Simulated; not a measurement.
**Run report: Ni, geometry relaxation (part 1 of 3)**

Ni (slab, 13 atoms in the cell), computed with DFT PBE, scalar-relativistic, plane waves, PAW, PAW set soft_1, spin-polarised.

The structure derives from an entry of the Crystallography Open Database. The input holds or restrains some coordinates. Forces given for the steps count only the free coordinates. Figures and captions count atoms from 1; the log counts them from 0 in places.

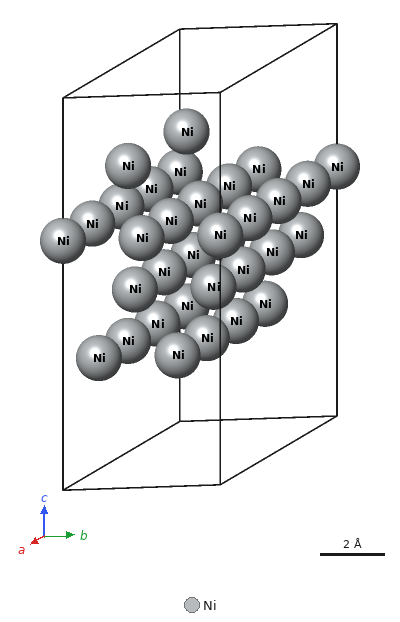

Fig. 1: The starting structure (spheres-only view of the 2 × 1 repeat of the cell, with the vacuum cut short, seen slightly off an axis). An atom can appear more than once, as a periodic image.

## Input file
```yaml
crystal:
  lattice:
    - [4.9764658027, 0.0, 0.0]
    - [-2.4882329014, 4.3097458062, 0.0]
    - [0.0, 0.0, 19.4896931242]
  atoms:
    - { symbol: Ni, position: [0.3333333333, 0.1666666667, 0.2052366846], spin: 0.83 }
    - { symbol: Ni, position: [0.3333333333, 0.6666666667, 0.2052366846], spin: 0.83 }
    - { symbol: Ni, position: [0.8333333333, 0.1666666667, 0.2052366846], spin: 0.83 }
    - { symbol: Ni, position: [0.8333333333, 0.6666666667, 0.2052366846], spin: 0.83 }
    - { symbol: Ni, position: [0.1666666667, 0.3333333333, 0.3075879373], spin: 0.89 }
    - { symbol: Ni, position: [0.1666666667, 0.8333333333, 0.3075879373], spin: 0.89 }
    - { symbol: Ni, position: [0.6666666667, 0.3333333333, 0.3075879373], spin: 0.89 }
    - { symbol: Ni, position: [0.6666666667, 0.8333333333, 0.3075879373], spin: 0.89 }
    - { symbol: Ni, position: [0.0, 0.0, 0.4099445319], spin: 0.83 }
    - { symbol: Ni, position: [0.0, 0.5, 0.4099445319], spin: 0.83 }
    - { symbol: Ni, position: [0.5, 0.0, 0.4099445319], spin: 0.83 }
    - { symbol: Ni, position: [0.5, 0.5, 0.4099445319], spin: 0.83 }
    - { symbol: Ni, position: [0.3333333333, 0.1666666667, 0.4941911749], spin: 2.0 }
basis:
  ecutwfc: 420
kpoints:
  mp_grid: { grid: [6, 6, 1] }
hamiltonian:
  xc: pbe
  pseudopotentials: { kind: paw, paw: { folder: soft_1 } }
scf:
  occupations: { method: gaussian, width: 0.1 }
output:
  forces: true
  eigenvalues: true
  populations: true
magnetization:
  spin_polarized: true
relax:
  adjacent_minimum: "off"
  f_tol: 0.025
  max_steps: 16
  constraints:
    - { sites: [0, 1, 2, 3, 4, 5, 6, 7, 8, 9, 10, 11] }
    - { sites: [12], fix: xy }
efield:
  axis: 3
  dipole_correction: true
  ramp_width: 0.04
```

Command:
```bash
dft run input.yaml --threads 8 --pin off --max-ram 22528MiB --backend cpu --events-out ev --progress --plain --runs-dir out
```

## What the program printed
```
Engine: dft, aarch64-unknown-linux-gnu
Pseudopotentials: kind: paw
Pseudopotential: Ni, paw, valence charge 18, recommended cutoff 420 eV (normal), [file]
Functional definition: PBE
  parameter kappa = 0.804
  parameter beta = 0.06672455060314922
  exchange = pbe_x(kappa = kappa, mu = beta*pi^2/3)
  correlation = pbe_c(beta = beta)
Crystal: 13 atoms, lattice volume = 418.001 Å³
Basis set: ecut = 420 eV, 8195 PW (Γ), exchange–correlation on 72×72×270 points (8 copies of the dense FFT grid, shifted against one another)
Bands: 148, of which v1, the nominal top of the filled ones, is band 117 counted from 1 (116 counted from 0)
Symmetry: 6 space group operations
k-points: 7 of 36 (time reversal used)
Non-local potential: Ni, projectors of the file, l = 0: 3, l = 1: 2, l = 2: 3, l = 3: 1
PAW form: soft (Blöchl's): semilocal exchange-correlation on the pseudo side does not see the compensation charge
PAW one-centre angular grid: Ni, 590 points (default); XC on 64 Gauss nodes
Initial density: superposition of atomic densities (neutral atoms: chi_scale 0, normalization atom)
Starting moments: Σ|m| = 12.2 μB on 13 of 13 sites
Initial wavefunctions: pseudopotential atomic-orbital guess
Functional: x = pbe(κ = 0.804, μ = 0.2195149727645171), c = pbe(β = 0.06672455060314922)
SCF iter   1: F=—  HF=-75899.048069 eV  |F-HF|=—  |Δ(HF+E_count)|=         —  Δρ=2.53e-2 (↑1.36e-2 ↓2.53e-2)  dr2=1.58e1  dr2_m=5.66e-1  M=11.437 μB ∫|m|=12.020 μB  β_m=1.00  ethr=3.10e-3  p=-0.000 e·Å  D=-5.74e-6 V/Å  ΔV_dip=0.00 eV  dr2_dipole=1.08e0  V_vac-E_F(+/−)=7.15/7.15 eV  ⟨swp⟩=8.6  Hψ=10126  notcnv=0  defer=98
Mixer restart at iter 1: flushing history
efield: sawtooth ramp at fractional position 0.8297 (placed from the atoms, in the widest stretch of the axis that holds none; the zero of the levels goes with the place), width 0.0400; the density the first Hamiltonian is built on has a dipole p = -0.000 e·Å; the dipole correction subtracts the counter field D = -5.74e-6 V/Å, which shifts the + side's vacuum level by +0.00 eV against the − side's; the planar-averaged density in the ramp window peaks in size at 6.3e-6 e/Å³
preconditioner: auto → LDOS  [metal: Δε(μ)=0.004 eV  Ē_g=7.428 eV  σ=0.100 eV  W_gap=0.02  n_scr=92 (ndim 8)  ℏωp=20.7 eV  f_vac=0.586  D(μ)=29.38/eV (n_scr^D=316)]
spin=Collinear: LDOS preconditioning applied to the charge; magnetization (m = ρ↑ − ρ↓) channel mixes plain (no charge-response kernel on spin).
SCF iter   2: F=—  HF=-75900.471634 eV  |F-HF|=—  |Δ(HF+E_count)|=    1.42e0  Δρ=1.08e-2 (↑1.08e-2 ↓9.57e-3)  dr2=3.33e0  dr2_m=8.34e-2  M=10.724 μB ∫|m|=11.935 μB  β_m=0.35  ethr=3.10e-3  p=0.087 e·Å  D=3.76e-2 V/Å  ΔV_dip=-0.73 eV  dr2_dipole=3.47e-1  V_vac-E_F(+/−)=5.59/6.32 eV  ⟨swp⟩=2.5  Hψ=3285  notcnv=0  defer=260
density mixer auto → msr1: a metal under ldos (density of states about μ 3.41 of a free-electron gas's, 92 screened modes)
SCF iter   3: F=—  HF=-75905.500834 eV  |F-HF|=—  |Δ(HF+E_count)|=    5.03e0  Δρ=8.38e-3 (↑7.90e-3 ↓8.38e-3)  dr2=3.64e-1  dr2_m=2.10e-1  M=10.177 μB ∫|m|=11.690 μB  β_m=0.44  ethr=1.43e-3  p=0.141 e·Å  D=6.10e-2 V/Å  ΔV_dip=-1.19 eV  dr2_dipole=2.05e-2  V_vac-E_F(+/−)=4.56/5.75 eV  ⟨swp⟩=3.0  Hψ=3196  notcnv=1  defer=268
SCF iter   4: F=—  HF=-75908.510194 eV  |F-HF|=—  |Δ(HF+E_count)|=    3.01e0  Δρ=1.15e-2 (↑5.13e-3 ↓1.15e-2)  dr2=2.94e-1  dr2_m=2.31e-1  M=9.718 μB ∫|m|=11.312 μB  β_m=0.72  ethr=1.56e-4  p=0.166 e·Å  D=7.18e-2 V/Å  ΔV_dip=-1.40 eV  dr2_dipole=1.92e-2  V_vac-E_F(+/−)=4.00/5.40 eV  ⟨swp⟩=2.1  Hψ=3375  notcnv=0  defer=275
SCF iter   5: F=—  HF=-75909.809389 eV  |F-HF|=—  |Δ(HF+E_count)|=         —  Δρ=6.18e-3 (↑5.72e-3 ↓6.18e-3)  dr2=1.06e-1  dr2_m=1.08e-1  M=9.511 μB ∫|m|=10.870 μB  β_m=0.72  ethr=1.25e-4  p=0.133 e·Å  D=5.75e-2 V/Å  ΔV_dip=-1.12 eV  dr2_dipole=1.74e-4  V_vac-E_F(+/−)=4.05/5.17 eV  ⟨swp⟩=2.1  Hψ=3758  notcnv=0  defer=272
SCF iter   6: F=—  HF=-75909.902701 eV  |F-HF|=—  |Δ(HF+E_count)|=   9.33e-2  Δρ=2.33e-3 (↑1.85e-3 ↓2.33e-3)  dr2=7.63e-2  dr2_m=1.62e-3  M=9.429 μB ∫|m|=10.665 μB  β_m=0.68  ethr=4.51e-5  p=0.127 e·Å  D=5.50e-2 V/Å  ΔV_dip=-1.07 eV  dr2_dipole=1.45e-2  V_vac-E_F(+/−)=4.03/5.10 eV  ⟨swp⟩=2.2  Hψ=4075  notcnv=0  defer=279
SCF iter   7: F=—  HF=-75909.887509 eV  |F-HF|=—  |Δ(HF+E_count)|=   1.52e-2  Δρ=1.20e-3 (↑6.56e-4 ↓1.20e-3)  dr2=1.25e-2  dr2_m=1.14e-3  M=9.406 μB ∫|m|=10.637 μB  β_m=0.68  ethr=3.26e-5  p=0.135 e·Å  D=5.84e-2 V/Å  ΔV_dip=-1.14 eV  dr2_dipole=2.06e-3  V_vac-E_F(+/−)=3.93/5.07 eV  ⟨swp⟩=2.1  Hψ=2914  notcnv=0  defer=279
SCF iter   8: F=—  HF=-75909.899114 eV  |F-HF|=—  |Δ(HF+E_count)|=   1.16e-2  Δρ=7.85e-4 (↑5.79e-4 ↓7.85e-4)  dr2=4.35e-3  dr2_m=4.10e-4  M=9.422 μB ∫|m|=10.653 μB  β_m=0.57  ethr=5.34e-6  p=0.143 e·Å  D=6.18e-2 V/Å  ΔV_dip=-1.20 eV  dr2_dipole=1.42e-4  V_vac-E_F(+/−)=3.86/5.07 eV  ⟨swp⟩=2.1  Hψ=3363  notcnv=0  defer=279
SCF iter   9: F=—  HF=-75909.901547 eV  |F-HF|=—  |Δ(HF+E_count)|=   2.43e-3  Δρ=4.34e-4 (↑2.41e-4 ↓4.34e-4)  dr2=8.44e-4  dr2_m=1.95e-4  M=9.433 μB ∫|m|=10.668 μB  β_m=0.79  ethr=1.86e-6  p=0.143 e·Å  D=6.20e-2 V/Å  ΔV_dip=-1.21 eV  dr2_dipole=1.64e-5  V_vac-E_F(+/−)=3.85/5.06 eV  ⟨swp⟩=2.1  Hψ=3073  notcnv=0  defer=277
SCF iter  10: F=—  HF=-75909.903291 eV  |F-HF|=—  |Δ(HF+E_count)|=   1.74e-3  Δρ=3.96e-4 (↑2.92e-4 ↓3.96e-4)  dr2=1.11e-3  dr2_m=2.53e-5  M=9.440 μB ∫|m|=10.670 μB  β_m=0.66  ethr=3.61e-7  p=0.143 e·Å  D=6.20e-2 V/Å  ΔV_dip=-1.21 eV  dr2_dipole=1.22e-5  V_vac-E_F(+/−)=3.85/5.06 eV  ⟨swp⟩=3.3  Hψ=4639  notcnv=0  defer=278
SCF iter  11: F=—  HF=-75909.903185 eV  |F-HF|=—  |Δ(HF+E_count)|=   1.06e-4  Δρ=1.10e-4 (↑1.10e-4 ↓1.06e-4)  dr2=1.14e-4  dr2_m=8.56e-6  M=9.442 μB ∫|m|=10.671 μB  β_m=0.56  ethr=3.61e-7  p=0.143 e·Å  D=6.21e-2 V/Å  ΔV_dip=-1.21 eV  dr2_dipole=4.09e-6  V_vac-E_F(+/−)=3.85/5.06 eV  ⟨swp⟩=2.0  Hψ=3672  notcnv=0  defer=277
SCF iter  12: F=—  HF=-75909.903169 eV  |F-HF|=—  |Δ(HF+E_count)|=   1.60e-5  Δρ=1.07e-4 (↑2.85e-5 ↓1.07e-4)  dr2=3.53e-5  dr2_m=9.10e-6  M=9.441 μB ∫|m|=10.670 μB  β_m=0.48  ethr=4.86e-8  p=0.144 e·Å  D=6.22e-2 V/Å  ΔV_dip=-1.21 eV  dr2_dipole=2.11e-7  V_vac-E_F(+/−)=3.85/5.06 eV  ⟨swp⟩=2.0  Hψ=3557  notcnv=0  defer=277
SCF iter  13: F=—  HF=-75909.903163 eV  |F-HF|=—  |Δ(HF+E_count)|=   5.31e-6  Δρ=2.25e-5 (↑2.25e-5 ↓1.87e-5)  dr2=1.71e-6  dr2_m=1.21e-6  M=9.441 μB ∫|m|=10.670 μB  β_m=0.74  ethr=1.51e-8  p=0.143 e·Å  D=6.21e-2 V/Å  ΔV_dip=-1.21 eV  dr2_dipole=9.01e-8  V_vac-E_F(+/−)=3.85/5.06 eV  ⟨swp⟩=2.1  Hψ=3082  notcnv=0  defer=277
SCF iter  14: F=-75909.903161 eV  HF=-75909.903167 eV  |F-HF|=5.88e-6  |Δ(HF+E_count)|=   3.73e-6  Δρ=1.74e-5 (↑4.68e-6 ↓1.74e-5)  dr2=4.61e-6  dr2_m=2.58e-7  M=9.441 μB ∫|m|=10.669 μB  ethr=7.32e-10  p=0.143 e·Å  D=6.21e-2 V/Å  ΔV_dip=-1.21 eV  dr2_dipole=1.48e-6  V_vac-E_F(+/−)=3.85/5.06 eV  ⟨swp⟩=13.1  Hψ=10628  notcnv=0
SCF 1 converged in 14 iterations: F = -75909.903161 eV  dr2 = 4.61e-6
  greatest PAW one-centre occupation: 1.001 electrons in one spin orbital (limit 2), on the Ni atom at site 12 (counted from 0), in its partial waves of l = 1
relax step   1: F+E_penalty+E_count = -75909.90316125 eV  Δ(F+E_penalty+E_count) = +0.000e0 eV  max|allowed force component| = 2.130e0 eV/Å  Δτ_max = 0.0000 Å  (14 SCF iters, dr2 threshold 1.56e-5 eV, accepted)
Initial density: handed on by an earlier stage of this run
Starting moments: Σ|m| = 12.2 μB on 13 of 13 sites; this step starts from the density that it was given
Initial wavefunctions: those handed on with the density
iter 1 solved again at ethr=5.16e-5 eV; its pass at ethr=3.10e-3 eV (dr2=1.21e-1 eV) is discarded
SCF iter   1: F=—  HF=-75909.989584 eV  |F-HF|=—  |Δ(HF+E_count)|=         —  Δρ=6.76e-3 (↑3.57e-3 ↓6.76e-3)  dr2=1.23e-1  dr2_m=8.77e-2  M=9.453 μB ∫|m|=10.687 μB  β_m=1.00  ethr=5.16e-5  p=0.143 e·Å  D=6.21e-2 V/Å  ΔV_dip=-1.21 eV  dr2_dipole=1.81e-2  V_vac-E_F(+/−)=3.86/5.07 eV  ⟨swp⟩=2.0  Hψ=6450  notcnv=0  defer=247
efield: sawtooth ramp at fractional position 0.8297 (handed on by an earlier solve), width 0.0400; the density the first Hamiltonian is built on has a dipole p = 0.143 e·Å; the dipole correction subtracts the counter field D = 6.21e-2 V/Å, which shifts the + side's vacuum level by -1.21 eV against the − side's; the planar-averaged density in the ramp window peaks in size at 2.7e-6 e/Å³
preconditioner: auto → LDOS  [metal: Δε(μ)=0.028 eV  Ē_g=6.948 eV  σ=0.100 eV  W_gap=0.16  n_scr=92 (ndim 8)  ℏωp=20.7 eV  f_vac=0.597  D(μ)=23.43/eV (n_scr^D=240)]
spin=Collinear: LDOS preconditioning applied to the charge; magnetization (m = ρ↑ − ρ↓) channel mixes plain (no charge-response kernel on spin).
SCF iter   2: F=—  HF=-75910.008660 eV  |F-HF|=—  |Δ(HF+E_count)|=   1.91e-2  Δρ=1.61e-3 (↑1.61e-3 ↓1.18e-3)  dr2=4.18e-2  dr2_m=4.77e-4  M=9.452 μB ∫|m|=10.684 μB  β_m=0.31  ethr=5.16e-5  p=0.142 e·Å  D=6.17e-2 V/Å  ΔV_dip=-1.20 eV  dr2_dipole=7.33e-3  V_vac-E_F(+/−)=3.86/5.07 eV  ⟨swp⟩=2.0  Hψ=3132  notcnv=0  defer=265
density mixer auto → msr1: a metal under ldos (density of states about μ 3.47 of a free-electron gas's, 92 screened modes)
SCF iter   3: F=—  HF=-75910.005889 eV  |F-HF|=—  |Δ(HF+E_count)|=   2.77e-3  Δρ=1.53e-3 (↑1.53e-3 ↓5.00e-4)  dr2=1.24e-2  dr2_m=2.85e-3  M=9.451 μB ∫|m|=10.683 μB  β_m=0.60  ethr=1.79e-5  p=0.143 e·Å  D=6.17e-2 V/Å  ΔV_dip=-1.20 eV  dr2_dipole=1.85e-3  V_vac-E_F(+/−)=3.86/5.06 eV  ⟨swp⟩=1.4  Hψ=2182  notcnv=0  defer=265
SCF iter   4: F=—  HF=-75910.007774 eV  |F-HF|=—  |Δ(HF+E_count)|=   1.89e-3  Δρ=7.29e-4 (↑3.98e-4 ↓7.29e-4)  dr2=1.39e-3  dr2_m=8.80e-4  M=9.452 μB ∫|m|=10.688 μB  β_m=0.80  ethr=5.30e-6  p=0.146 e·Å  D=6.33e-2 V/Å  ΔV_dip=-1.23 eV  dr2_dipole=1.94e-4  V_vac-E_F(+/−)=3.82/5.06 eV  ⟨swp⟩=2.0  Hψ=3208  notcnv=0  defer=265
SCF iter   5: F=—  HF=-75910.008952 eV  |F-HF|=—  |Δ(HF+E_count)|=   1.18e-3  Δρ=6.02e-4 (↑5.35e-4 ↓6.02e-4)  dr2=2.86e-3  dr2_m=3.11e-5  M=9.449 μB ∫|m|=10.681 μB  β_m=0.63  ethr=5.94e-7  p=0.147 e·Å  D=6.37e-2 V/Å  ΔV_dip=-1.24 eV  dr2_dipole=2.43e-5  V_vac-E_F(+/−)=3.81/5.05 eV  ⟨swp⟩=2.5  Hψ=3825  notcnv=0  defer=268
SCF iter   6: F=—  HF=-75910.008105 eV  |F-HF|=—  |Δ(HF+E_count)|=   8.46e-4  Δρ=1.72e-4 (↑1.15e-4 ↓1.72e-4)  dr2=2.68e-4  dr2_m=7.80e-6  M=9.452 μB ∫|m|=10.687 μB  β_m=0.50  ethr=5.94e-7  p=0.149 e·Å  D=6.43e-2 V/Å  ΔV_dip=-1.25 eV  dr2_dipole=2.54e-5  V_vac-E_F(+/−)=3.80/5.06 eV  ⟨swp⟩=2.1  Hψ=3668  notcnv=0  defer=264
SCF iter   7: F=—  HF=-75910.008062 eV  |F-HF|=—  |Δ(HF+E_count)|=   4.28e-5  Δρ=3.42e-5 (↑1.48e-5 ↓3.42e-5)  dr2=2.20e-5  dr2_m=1.15e-6  M=9.452 μB ∫|m|=10.687 μB  β_m=0.58  ethr=1.15e-7  p=0.149 e·Å  D=6.45e-2 V/Å  ΔV_dip=-1.26 eV  dr2_dipole=5.28e-6  V_vac-E_F(+/−)=3.80/5.06 eV  ⟨swp⟩=2.0  Hψ=2929  notcnv=0  defer=262
SCF iter   8: F=-75910.008056 eV  HF=-75910.008067 eV  |F-HF|=1.16e-5  |Δ(HF+E_count)|=   4.86e-6  Δρ=4.35e-5 (↑2.18e-5 ↓4.35e-5)  dr2=1.59e-5  dr2_m=7.77e-7  M=9.452 μB ∫|m|=10.687 μB  ethr=9.39e-9  p=0.149 e·Å  D=6.45e-2 V/Å  ΔV_dip=-1.26 eV  dr2_dipole=1.88e-7  V_vac-E_F(+/−)=3.80/5.06 eV  ⟨swp⟩=10.1  Hψ=9316  notcnv=0
SCF 2 converged in 8 iterations: F = -75910.008056 eV  dr2 = 1.59e-5
[... from here on the iterations of each SCF are left out, up to the last one ...]
relax step   2: F+E_penalty+E_count = -75910.00805569 eV  Δ(F+E_penalty+E_count) = -1.049e-1 eV  max|allowed force component| = 1.159e0 eV/Å  Δτ_max = 0.0643 Å  (8 SCF iters, dr2 threshold 1.00e-4 eV, accepted)
efield: sawtooth ramp at fractional position 0.8297 (handed on by an earlier solve), width 0.0400; the density the first Hamiltonian is built on has a dipole p = 0.149 e·Å; the dipole correction subtracts the counter field D = 6.45e-2 V/Å, which shifts the + side's vacuum level by -1.26 eV against the − side's; the planar-averaged density in the ramp window peaks in size at 5.9e-6 e/Å³
preconditioner: auto → LDOS  [metal: Δε(μ)=0.014 eV  Ē_g=6.918 eV  σ=0.100 eV  W_gap=0.08  n_scr=92 (ndim 8)  ℏωp=20.7 eV  f_vac=0.595  D(μ)=22.46/eV (n_scr^D=228)]
spin=Collinear: LDOS preconditioning applied to the charge; magnetization (m = ρ↑ − ρ↓) channel mixes plain (no charge-response kernel on spin).
density mixer auto → msr1: a metal under ldos (density of states about μ 3.48 of a free-electron gas's, 92 screened modes)
SCF 3 converged in 8 iterations: F = -75910.059763 eV  dr2 = 1.30e-5
```

The PBE relaxation behind this (13 atoms in its input) took 2.5 min of wall time on 8 threads of Arm Neoverse N1, with a peak memory of 2.7 GiB. The host was shared, and the program was a development build.
